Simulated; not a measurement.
# Unfolded bands of Ba₂LuNbO₆

Ba₂LuNbO₆ (space group Fm3̄m, No. 225), with a = 8.402 Å. The primitive cell is twice as large as that of a simpler lattice with five atoms a cell, if the elements that take turns on its sites are counted as one. Each dot is a state; its area is the share of a small-cell state that it holds at that k. Taken from an LDA calculation by the program (a plane-wave cutoff of 420 eV and 6 × 6 × 6 k-points). Zero is the highest filled state on the path. Labels are those of the small cell's zone, taken as ideal.

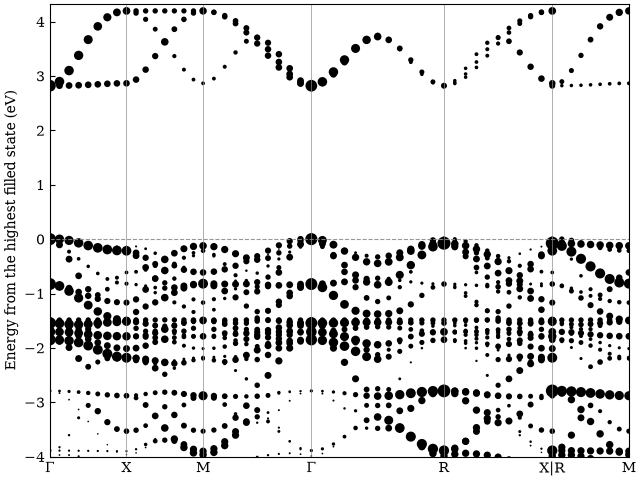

Levels that hold at least 0.8 of a state, those at one energy counted together, carry 50 % of the filled weight down to −4.0 eV, fragments under one half 18 %. Some bands run through, others break up into pieces. Deeper bands aren't counted, and may be mixed less or more. The gap on this path is 2.82 eV.

Gaps from this functional are too small as a rule. At this cell the functional itself gives a pressure of −8 GPa. Spin–orbit coupling is left out; it splits the Lu 4f level in two, over 1 eV apart. LDA also puts this level too high. Whether Ba₂LuNbO₆ takes this structure at room conditions isn't tested here.

Measured cost: 10 s on 4 threads of AMD EPYC 9R14 (Zen 4), shared host (SCF, states at listed k-points, bands and DOS, LDA, Ba2LuNbO6, 10 atoms, k-mesh 6×6×6, cutoff 420 eV, dense mesh 8×8×8).
